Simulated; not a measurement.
**C: geometry relaxation (part 1 of 2)**

- system: C (slab, 9 atoms in the cell)
- method: DFT PBEsol, scalar-relativistic, plane waves, PAW, no spin polarisation

The structure derives from a Materials Project entry. The input holds or restrains some coordinates. Forces given for the steps count only the free coordinates. It belongs to a series of runs on one base structure; here: C over the place (0/6, 1/6) of the surface cell, its height relaxed. Figures and captions count atoms from 1; the log counts them from 0 in places.

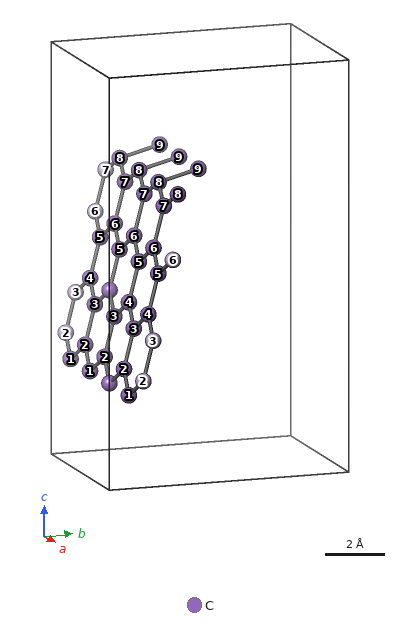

*The structure as given in the input (ball-and-stick view of the 3 × 1 repeat of the cell, with the vacuum cut short, seen slightly off an axis; neighbours outside the cell are drawn fainter; atoms are numbered from 1 in the order of the input). An atom can appear more than once, as a periodic image.*

Near neighbours in the periodic cell (some may lie outside the picture): C has 2 C at 1.42 Å; C has 3 C at 1.38 to 1.52 Å; C has 1 C at 1.52 Å.

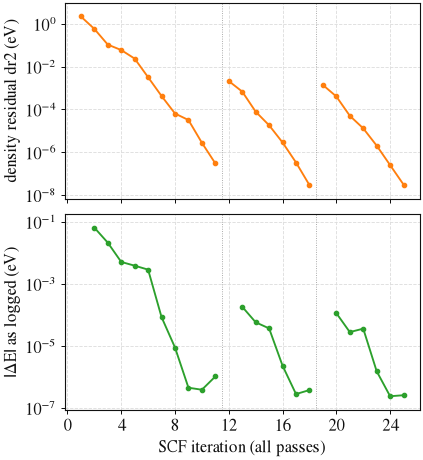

*Convergence of the self-consistent field: density residual dr2 and size of the energy change against the SCF iteration. The dotted lines part the SCF passes of the relaxation: geometry steps, rejected trials and re-solves on a re-selected basis.*

The passes take 11, 7 and 7 iterations.

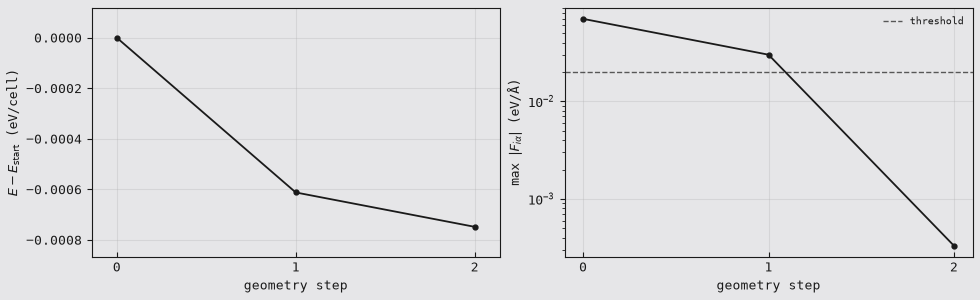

*Progress of the restrained relaxation, step by step (the first geometry is step 0 here and step 1 in the log).*

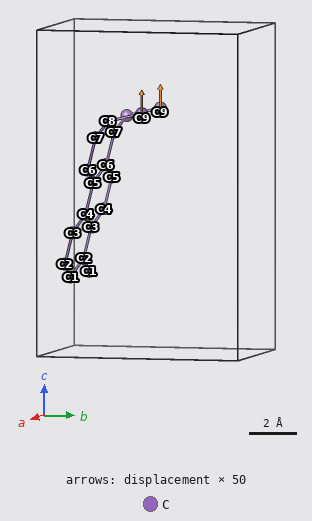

*The starting structure with the displacements as orange arrows, magnified 50 times (ball-and-stick view of the 2 × 1 repeat of the cell, with the vacuum cut short, seen slightly off an axis).*

C9 moves most: 0.021 Å. The cell stays as it was. Among the contacts that change: C8–C9 1.522 → 1.527 Å. After 2 geometry steps the energy has fallen by 0.7 meV per cell of the calculation. The largest force component goes from 0.07 to 0.00033 eV/Å. (Atoms are counted from 1 in the order of the input.)

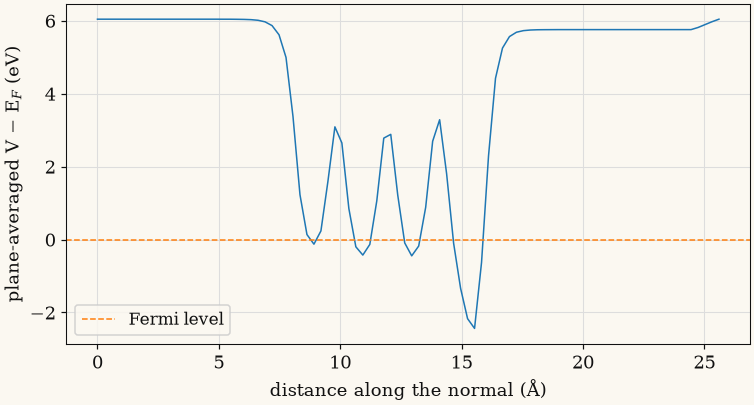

*Plane average of the electrostatic potential energy of an electron across the cell, from the Fermi level.*

The vacuum level lies 5.76 eV above the Fermi level on the upper side and 6.04 eV on the lower.

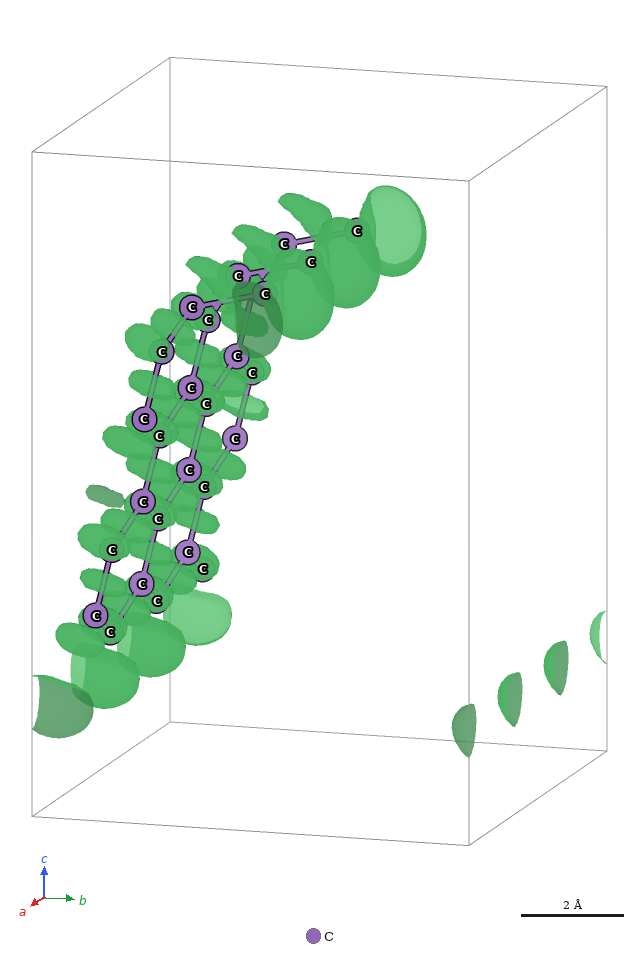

*Isosurface of the electron localisation function at 0.85 (green), seen slightly off an axis. Only the valence region is drawn (cores and ρ < 0.01 e/Å³ removed). Sticks mark near contacts.*

Along the contacts the grid gives the following. C–C (1.42 Å): the ELF peaks at about 0.95 between the atoms (localised, shared-pair bonding). Core electrons are frozen (PAW), so the fields are smoothed inside the atomic spheres.

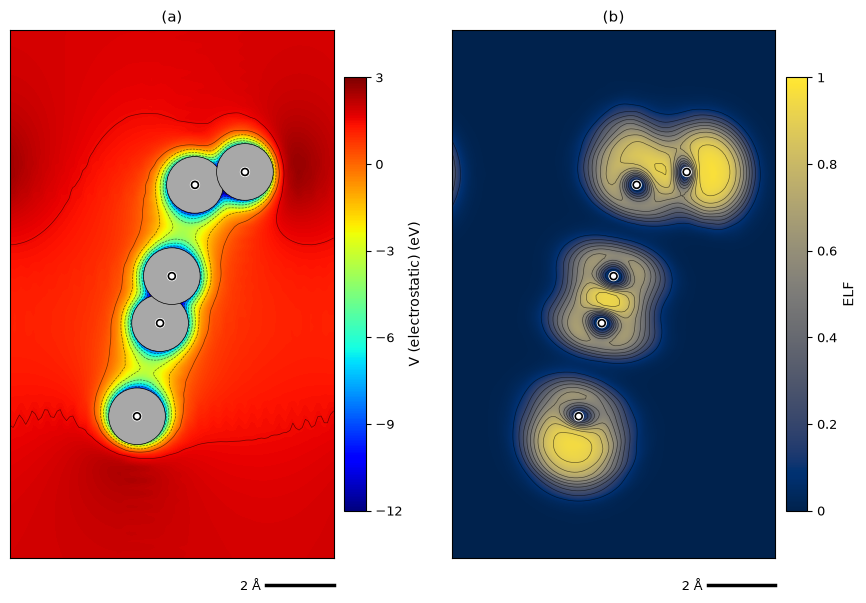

*(a) electrostatic potential energy of an electron; (b) ELF on the (100) plane of the calculation cell, a cut from vacuum to vacuum. Circles mark the nuclei in the plane (C). Grey discs, where drawn, cover atomic cores.*

C–C (1.43 Å): the ELF peaks at about 0.95 between the atoms (a shared electron pair). C–C (1.53 Å): the ELF peaks at about 0.90 between the atoms, as expected for localised, shared-pair bonding.

These pictures come from the run below.

The input
```yaml
crystal:
  lattice:
    - [2.4588140226, 0.0, 0.0]
    - [-1.2294070113, 8.7848638378, 0.0]
    - [0.0, 0.0, 25.8863084286]
  atoms:
    - { symbol: C, position: [0.039169795, 0.0783395899, 0.3283589092] }
    - { symbol: C, position: [0.5489622436, 0.0979244873, 0.3549610354] }
    - { symbol: C, position: [0.5685471411, 0.1370942823, 0.4081652878] }
    - { symbol: C, position: [0.0783395899, 0.1566791797, 0.4347674139] }
    - { symbol: C, position: [0.0983391528, 0.1966795219, 0.4884477367] }
    - { symbol: C, position: [0.6080958882, 0.2161929013, 0.5144630978] }
    - { symbol: C, position: [0.6288531168, 0.2577114228, 0.5695621573] }
    - { symbol: C, position: [0.1376152981, 0.275236241, 0.5927073799] }
    - { symbol: C, position: [0.1376152981, 0.4419029077, 0.6066143455] }
basis:
  ecutwfc: 420
kpoints:
  mp_grid: { grid: [12, 4, 1] }
hamiltonian:
  xc: pbesol
scf:
  occupations: { method: gaussian, width: 0.1 }
output:
  forces: true
  eigenvalues: true
  write_density: true
  write_potential: true
  elf: true
  volumetric_format: npy
relax:
  adjacent_minimum: "off"
  f_tol: 0.02
  max_steps: 25
  constraints: [{ sites: [0, 1, 2, 3, 4, 5, 6, 7] }, { site: 8, fix: xy }]
efield:
  axis: 3
  dipole_correction: true
  ramp_width: 0.04
```

Launch command:
```bash
dft run input.yaml --threads 2 --pin off --max-ram 5120MiB --backend cpu --events-out ev --progress --plain --runs-dir out
```

Output
```
Engine: dft, x86_64-unknown-linux-gnu
Pseudopotentials: kind: paw
Pseudopotential: C, paw, valence charge 4, recommended cutoff 420 eV (normal), C.paw
Functional definition: PBEsol
  exchange = pbesol_x
  correlation = pbesol_c
Crystal: 9 atoms, lattice volume = 559.153 Å³
Basis set: ecut = 420 eV, 10839 PW (Γ), exchange–correlation on 36×120×360 points (8 copies of the dense FFT grid, shifted against one another)
Bands: 27, of which v1, the nominal top of the filled ones, is band 18 counted from 1 (17 counted from 0)
Symmetry: 1 space group operations
Space group: P1 (ITA 1), of the structure as read, at distance tolerance 8.2e-5 Å
k-points: 26 of 48 (time reversal used)
Non-local potential: C, projectors of the file, l = 0: 2, l = 1: 2, l = 2: 1
PAW form: soft (Blöchl's): semilocal exchange-correlation on the pseudo side does not see the compensation charge
PAW frozen core: C, regenerated for the run's functional, and the local potential with it (the file was generated under x = pbe(κ = 0.804, μ = 0.2195149727645171), c = pbe(β = 0.06672455060314922))
PAW one-centre angular grid: C, 110 points (default); XC on 64 Gauss nodes
Initial density: superposition of atomic densities (neutral atoms: chi_scale 0, normalization atom), corrected by the library's trained network
Initial wavefunctions: pseudopotential atomic-orbital guess
Functional: x = pbesol(κ = 0.804, μ = 0.12345679012345678), c = pbesol(β = 0.046)
SCF iter   1: F=—  HF=-2210.655144 eV  |F-HF|=—  |Δ(HF+E_count)|=         —  Δρ=1.21e-2  dr2=2.20e0  ethr=1.77e-3  p=0.100 e·Å  D=3.23e-2 V/Å  ΔV_dip=-0.84 eV  dr2_dipole=4.84e-1  V_vac-E_F(+/−)=5.69/6.53 eV  ⟨swp⟩=10.7  Hψ=4826  notcnv=0  defer=42
efield: sawtooth ramp at fractional position 0.9475 (placed from the atoms, in the widest stretch of the axis that holds none; the zero of the levels goes with the place), width 0.0400; the density the first Hamiltonian is built on has a dipole p = 0.100 e·Å; the dipole correction subtracts the counter field D = 3.23e-2 V/Å, which shifts the + side's vacuum level by -0.84 eV against the − side's; the planar-averaged density in the ramp window peaks in size at 5.3e-6 e/Å³
preconditioner: auto → LDOS  [metal: Δε(μ)=0.065 eV  Ē_g=12.633 eV  σ=0.100 eV  W_gap=0.35  n_scr=54 (ndim 8)  ℏωp=9.4 eV  f_vac=0.776  D(μ)=7.75/eV (n_scr^D=44)  β→1.0]
SCF iter   2: F=—  HF=-2210.590140 eV  |F-HF|=—  |Δ(HF+E_count)|=   6.50e-2  Δρ=6.25e-3  dr2=5.79e-1  ethr=1.77e-3  p=0.054 e·Å  D=1.74e-2 V/Å  ΔV_dip=-0.45 eV  dr2_dipole=9.62e-2  V_vac-E_F(+/−)=5.86/6.31 eV  ⟨swp⟩=3.2  Hψ=1452  notcnv=0  defer=103
SCF iter   3: F=—  HF=-2210.568809 eV  |F-HF|=—  |Δ(HF+E_count)|=   2.13e-2  Δρ=3.77e-3  dr2=1.07e-1  ethr=1.61e-3  p=0.050 e·Å  D=1.63e-2 V/Å  ΔV_dip=-0.42 eV  dr2_dipole=1.70e-3  V_vac-E_F(+/−)=5.71/6.13 eV  ⟨swp⟩=2.8  Hψ=1061  notcnv=0  defer=103
SCF iter   4: F=—  HF=-2210.563710 eV  |F-HF|=—  |Δ(HF+E_count)|=   5.10e-3  Δρ=2.30e-3  dr2=5.95e-2  ethr=2.96e-4  p=0.036 e·Å  D=1.17e-2 V/Å  ΔV_dip=-0.30 eV  dr2_dipole=1.15e-3  V_vac-E_F(+/−)=5.76/6.06 eV  ⟨swp⟩=2.3  Hψ=1023  notcnv=0  defer=103
SCF iter   5: F=—  HF=-2210.559852 eV  |F-HF|=—  |Δ(HF+E_count)|=   3.86e-3  Δρ=1.39e-3  dr2=2.37e-2  ethr=1.65e-4  p=0.030 e·Å  D=9.66e-3 V/Å  ΔV_dip=-0.25 eV  dr2_dipole=6.88e-4  V_vac-E_F(+/−)=5.72/5.97 eV  ⟨swp⟩=1.3  Hψ=610  notcnv=0  defer=103
SCF iter   6: F=—  HF=-2210.556971 eV  |F-HF|=—  |Δ(HF+E_count)|=   2.88e-3  Δρ=4.73e-4  dr2=3.19e-3  ethr=6.57e-5  p=0.022 e·Å  D=7.22e-3 V/Å  ΔV_dip=-0.19 eV  dr2_dipole=1.23e-5  V_vac-E_F(+/−)=5.74/5.93 eV  ⟨swp⟩=2.3  Hψ=792  notcnv=0  defer=103
SCF iter   7: F=—  HF=-2210.556886 eV  |F-HF|=—  |Δ(HF+E_count)|=   8.49e-5  Δρ=1.60e-4  dr2=4.25e-4  ethr=8.86e-6  p=0.027 e·Å  D=8.61e-3 V/Å  ΔV_dip=-0.22 eV  dr2_dipole=6.77e-6  V_vac-E_F(+/−)=5.74/5.97 eV  ⟨swp⟩=2.8  Hψ=1138  notcnv=0  defer=99
SCF iter   8: F=—  HF=-2210.556895 eV  |F-HF|=—  |Δ(HF+E_count)|=   8.91e-6  Δρ=7.85e-5  dr2=6.46e-5  ethr=1.18e-6  p=0.032 e·Å  D=1.05e-2 V/Å  ΔV_dip=-0.27 eV  dr2_dipole=1.52e-6  V_vac-E_F(+/−)=5.75/6.02 eV  ⟨swp⟩=2.8  Hψ=974  notcnv=0  defer=99
SCF iter   9: F=—  HF=-2210.556895 eV  |F-HF|=—  |Δ(HF+E_count)|=   4.52e-7  Δρ=4.22e-5  dr2=3.21e-5  ethr=1.79e-7  p=0.034 e·Å  D=1.11e-2 V/Å  ΔV_dip=-0.29 eV  dr2_dipole=4.61e-6  V_vac-E_F(+/−)=5.75/6.04 eV  ⟨swp⟩=2.8  Hψ=980  notcnv=0  defer=99
iter 10 did not close the SCF: its close was put off until two iterations running show no level that it waits for move by more than its bar (scf_convergence_deferred on its scf_iter line)
SCF iter  10: F=-2210.556895 eV  HF=-2210.556896 eV  |F-HF|=9.42e-7  |Δ(HF+E_count)|=   3.89e-7  Δρ=1.54e-5  dr2=2.78e-6  ethr=2.78e-8  p=0.035 e·Å  D=1.12e-2 V/Å  ΔV_dip=-0.29 eV  dr2_dipole=4.07e-7  V_vac-E_F(+/−)=5.75/6.04 eV  ⟨swp⟩=26.3  Hψ=7321  notcnv=0
SCF iter  11: F=-2210.556897 eV  HF=-2210.556897 eV  |F-HF|=3.10e-7  |Δ(HF+E_count)|=   1.04e-6  Δρ=6.36e-6  dr2=3.02e-7  ethr=7.71e-9  p=0.035 e·Å  D=1.13e-2 V/Å  ΔV_dip=-0.29 eV  dr2_dipole=2.62e-8  V_vac-E_F(+/−)=5.75/6.04 eV  ⟨swp⟩=14.5  Hψ=5567  notcnv=0
SCF 1 converged in 11 iterations: F = -2210.556897 eV  dr2 = 3.02e-7
  greatest PAW one-centre occupation: 0.737 electrons in one spin orbital (limit 2), on the C atom at site 8 (counted from 0), in its partial waves of l = 0
relax step   1: F+E_penalty+E_count = -2210.55689714 eV  Δ(F+E_penalty+E_count) = +0.000e0 eV  max|allowed force component| = 7.010e-2 eV/Å  Δτ_max = 0.0000 Å  (11 SCF iters, dr2 threshold 1.00e-5 eV, accepted)
Initial density: handed on by an earlier stage of this run
Initial wavefunctions: those handed on with the density
iter 1 solved again at ethr=5.82e-6 eV; its pass at ethr=3.10e-3 eV (dr2=2.10e-3 eV) is discarded
```

Run time: the PBEsol relaxation behind this (9 atoms in its input) took 2.2 min on 2 threads of Intel Xeon at 2.5 GHz (Skylake/Cascade Lake), with a peak memory of 0.81 GiB. The host was shared, and the program was a development build.
